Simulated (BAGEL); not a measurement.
# C5H8 (1,1-dimethylallene): HF/6-31G(d) (density fitting with cc-pvqz-jkfit, spherical functions)

What is the vertical ionisation energy of C5H8 (1,1-dimethylallene) at HF/6-31G* (density fitting with cc-pvqz-jkfit, spherical functions)? 

The calculation is run with BAGEL 1.2.2.

1 further run of the same task is left out (it didn't finish).

**The experiment to reproduce.**

From NIST CCCBDB, for the gas: dipole moment 0.55 D.

The runs below are set against these values where they give the same quantity.

## Step 1: The system as given

C5H8: 13 atoms, total charge 0, spin state singlet. As SMILES, `C=C=C(C)C`. The coordinates come from a PBE0-D4/def2-TZVP relaxation.

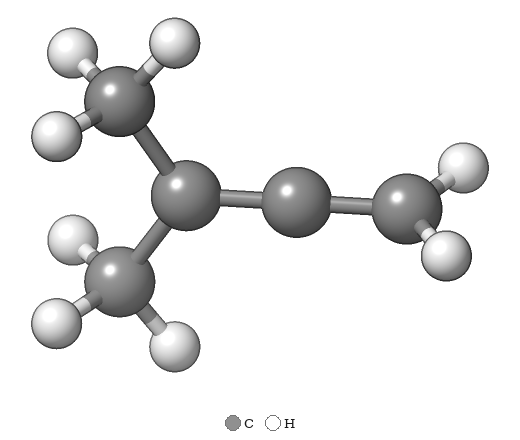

Viewed from a chosen angle; carbon grey, hydrogen white.

## Step 2: The energy at HF/6-31G(d) (density fitting with cc-pvqz-jkfit, spherical functions)

Input file hf.json:

```json
{ "bagel" : [

{
  "title" : "molecule",
  "basis" : "6-31gs.json",
  "df_basis" : "cc-pvqz-jkfit",
  "angstrom" : true,
  "geometry" : [
    { "atom" : "C", "xyz" : [      -1.820820,       0.665170,      -1.416290 ] },
    { "atom" : "C", "xyz" : [      -0.833910,       0.304840,      -0.648500 ] },
    { "atom" : "C", "xyz" : [       0.155090,      -0.056520,       0.120770 ] },
    { "atom" : "C", "xyz" : [       0.831080,       0.916070,       1.043000 ] },
    { "atom" : "C", "xyz" : [       0.672960,      -1.465510,       0.126930 ] },
    { "atom" : "H", "xyz" : [      -2.851840,       0.603780,      -1.080100 ] },
    { "atom" : "H", "xyz" : [      -1.649170,       1.040300,      -2.421080 ] },
    { "atom" : "H", "xyz" : [       0.757220,       0.573430,       2.080400 ] },
    { "atom" : "H", "xyz" : [       0.391020,       1.910190,       0.974110 ] },
    { "atom" : "H", "xyz" : [       1.897460,       0.989890,       0.805400 ] },
    { "atom" : "H", "xyz" : [       0.590230,      -1.898640,       1.129240 ] },
    { "atom" : "H", "xyz" : [       1.733980,      -1.483800,      -0.143160 ] },
    { "atom" : "H", "xyz" : [       0.126690,      -2.099200,      -0.570700 ] }
  ]
},

{ "title" : "hf" },

{ "title" : "print", "file" : "orbitals.molden", "orbitals" : true }

]}
```

The basis set 6-31G* is read from a file made from the Basis Set Exchange's data (not shown).

Started as:

```bash
$ BAGEL_NUM_THREADS=1 BAGEL hf.json > hf.out
```

The program printed:

```text
* using 1 threads per process

  ===============================================================
  ===============================================================

  *** Geometry ***

  { "atom" : "C", "xyz" : [     -3.440851,      1.256989,     -2.676400 ] },
  { "atom" : "C", "xyz" : [     -1.575862,      0.576064,     -1.225487 ] },
  { "atom" : "C", "xyz" : [      0.293078,     -0.106807,      0.228222 ] },
  { "atom" : "C", "xyz" : [      1.570514,      1.731121,      1.970984 ] },
  { "atom" : "C", "xyz" : [      1.271710,     -2.769413,      0.239863 ] },
  { "atom" : "H", "xyz" : [     -5.389197,      1.140979,     -2.041093 ] },
  { "atom" : "H", "xyz" : [     -3.116480,      1.965882,     -4.575178 ] },
  { "atom" : "H", "xyz" : [      1.430938,      1.083626,      3.931386 ] },
  { "atom" : "H", "xyz" : [      0.738921,      3.609736,      1.840801 ] },
  { "atom" : "H", "xyz" : [      3.585680,      1.870621,      1.521985 ] },
  { "atom" : "H", "xyz" : [      1.115373,     -3.587910,      2.133954 ] },
  { "atom" : "H", "xyz" : [      3.276747,     -2.803976,     -0.270533 ] },
  { "atom" : "H", "xyz" : [      0.239409,     -3.966913,     -1.078467 ] },

  Number of auxiliary basis functions:      938

  Since a DF basis is specified, we compute 2- and 3-index integrals:
    o Being stored without compression. Storage requirement is 0.055 GB

  Number of basis functions:       86
  Number of electrons      :       38

    * METHOD: MOLECULE                             1.10

  *** RHF ***

  === Nuclear Repulsion ===
   157.9181337097

      * DIIS with orbital gradients will be used.

  === RHF iteration (6-31gs.json) ===
      0       -193.81016632          0.01379384           0.16
      1       -193.92401462          0.00431552           0.15
      2       -193.93491858          0.00150678           0.15
      3       -193.93626782          0.00033079           0.15
      4       -193.93632995          0.00008377           0.15
      5       -193.93633605          0.00001869           0.15
      6       -193.93633642          0.00000774           0.15
      7       -193.93633649          0.00000394           0.15
      8       -193.93633651          0.00000070           0.15
      9       -193.93633651          0.00000023           0.15
     10       -193.93633651          0.00000007           0.15
     11       -193.93633651          0.00000003           0.16
     12       -193.93633651          0.00000001           0.15
    * SCF iteration converged.

    * Permanent dipole moment:
           (   -0.160194,     0.058557,    -0.124527) a.u.

    * METHOD: HF                                   2.29

    * METHOD: PRINT                                0.02

  ===============================================================
```

Run time: 3.6 s. Hardware: 1 thread of Arm Neoverse V1, shared host; peak memory 0.2 GiB.

## Step 3: The doublet cation, same level

Input file job.json:

```json
{ "bagel": [

{
  "title": "molecule",
  "basis": "6-31gs.json",
  "df_basis": "cc-pvqz-jkfit",
  "angstrom": "true",
  "geometry": [
    { "atom": "C", "xyz": [      -1.820820,       0.665170,      -1.416290 ] },
    { "atom": "C", "xyz": [      -0.833910,       0.304840,      -0.648500 ] },
    { "atom": "C", "xyz": [       0.155090,      -0.056520,       0.120770 ] },
    { "atom": "C", "xyz": [       0.831080,       0.916070,       1.043000 ] },
    { "atom": "C", "xyz": [       0.672960,      -1.465510,       0.126930 ] },
    { "atom": "H", "xyz": [      -2.851840,       0.603780,      -1.080100 ] },
    { "atom": "H", "xyz": [      -1.649170,       1.040300,      -2.421080 ] },
    { "atom": "H", "xyz": [       0.757220,       0.573430,       2.080400 ] },
    { "atom": "H", "xyz": [       0.391020,       1.910190,       0.974110 ] },
    { "atom": "H", "xyz": [       1.897460,       0.989890,       0.805400 ] },
    { "atom": "H", "xyz": [       0.590230,      -1.898640,       1.129240 ] },
    { "atom": "H", "xyz": [       1.733980,      -1.483800,      -0.143160 ] },
    { "atom": "H", "xyz": [       0.126690,      -2.099200,      -0.570700 ] }
  ]
},

{ "title": "uhf", "charge": 1, "nopen": 1 },

{ "title": "print", "file": "orbitals.molden", "orbitals": "true" }

]}
```

The basis set 6-31G* is read from a file made from the Basis Set Exchange's data (not shown).

Started as:

```bash
$ BAGEL_NUM_THREADS=1 BAGEL job.json > job.out
```

The program printed:

```text
* using 1 threads per process

  ===============================================================
  ===============================================================

  *** Geometry ***

  { "atom" : "C", "xyz" : [     -3.440851,      1.256989,     -2.676400 ] },
  { "atom" : "C", "xyz" : [     -1.575862,      0.576064,     -1.225487 ] },
  { "atom" : "C", "xyz" : [      0.293078,     -0.106807,      0.228222 ] },
  { "atom" : "C", "xyz" : [      1.570514,      1.731121,      1.970984 ] },
  { "atom" : "C", "xyz" : [      1.271710,     -2.769413,      0.239863 ] },
  { "atom" : "H", "xyz" : [     -5.389197,      1.140979,     -2.041093 ] },
  { "atom" : "H", "xyz" : [     -3.116480,      1.965882,     -4.575178 ] },
  { "atom" : "H", "xyz" : [      1.430938,      1.083626,      3.931386 ] },
  { "atom" : "H", "xyz" : [      0.738921,      3.609736,      1.840801 ] },
  { "atom" : "H", "xyz" : [      3.585680,      1.870621,      1.521985 ] },
  { "atom" : "H", "xyz" : [      1.115373,     -3.587910,      2.133954 ] },
  { "atom" : "H", "xyz" : [      3.276747,     -2.803976,     -0.270533 ] },
  { "atom" : "H", "xyz" : [      0.239409,     -3.966913,     -1.078467 ] },

  Number of auxiliary basis functions:      938

  Since a DF basis is specified, we compute 2- and 3-index integrals:
    o Being stored without compression. Storage requirement is 0.055 GB

  Number of basis functions:       86
  Number of electrons      :       38

    * METHOD: MOLECULE                             1.12

  *** Open-shell HF ***

  === Nuclear Repulsion ===
   157.9181337097

      * DIIS with orbital gradients will be used.

  === UHF iteration (6-31gs.json) ===
      0       -193.52500401          0.02553112           0.30
      1       -193.63348791          0.00930712           0.30
      2       -193.64684844          0.00452546           0.31
      3       -193.65031891          0.00184720           0.30
      4       -193.65155439          0.00052614           0.31
      5       -193.65180199          0.00025096           0.31
      6       -193.65196105          0.00004573           0.31
      7       -193.65204354          0.00002745           0.31
      8       -193.65213187          0.00002508           0.31
      9       -193.65221919          0.00002275           0.31
[... 17 lines of this table left out ...]
     27       -193.65293584          0.00000010           0.30
     28       -193.65293585          0.00000005           0.30
     29       -193.65293585          0.00000002           0.30
     30       -193.65293585          0.00000001           0.30
    * SCF iteration converged.

    * S^2 (UHF) is 0.8492

    * Permanent dipole moment:
           (    0.310027,    -0.113223,     0.241253) a.u.

    * METHOD: UHF                                  9.82

    * METHOD: PRINT                                0.02

  ===============================================================
```

It took 11 s on 1 thread of Arm Neoverse V1, shared host; peak memory 0.2 GiB.

## Step 4: Summary of results

Level: HF/6-31G* (density fitting with cc-pvqz-jkfit, spherical functions).

```
                                          quantity          value
                        singlet C5H8: total energy  -193.93634 Eh
                       singlet C5H8: dipole moment         0.54 D
                         singlet C5H8: HOMO energy       -9.28 eV
                         singlet C5H8: LUMO energy        5.15 eV
                       singlet C5H8: HOMO–LUMO gap       14.43 eV
                      doublet cation: total energy  -193.65294 Eh
                              doublet cation: ⟨S²⟩          0.849
vertical ionisation energy (to the doublet cation)       7.712 eV
```

**Reading.** Removing an electron at fixed nuclei costs 7.71 eV (744 kJ/mol). The negative HOMO energy of the first species, 9.28 eV, lies 1.57 eV above that difference. At HF/6-31G*: Experiment gives 0.55 D for the dipole moment (NIST CCCBDB), so the computed value is 0.01 D (2.4 %) too low.
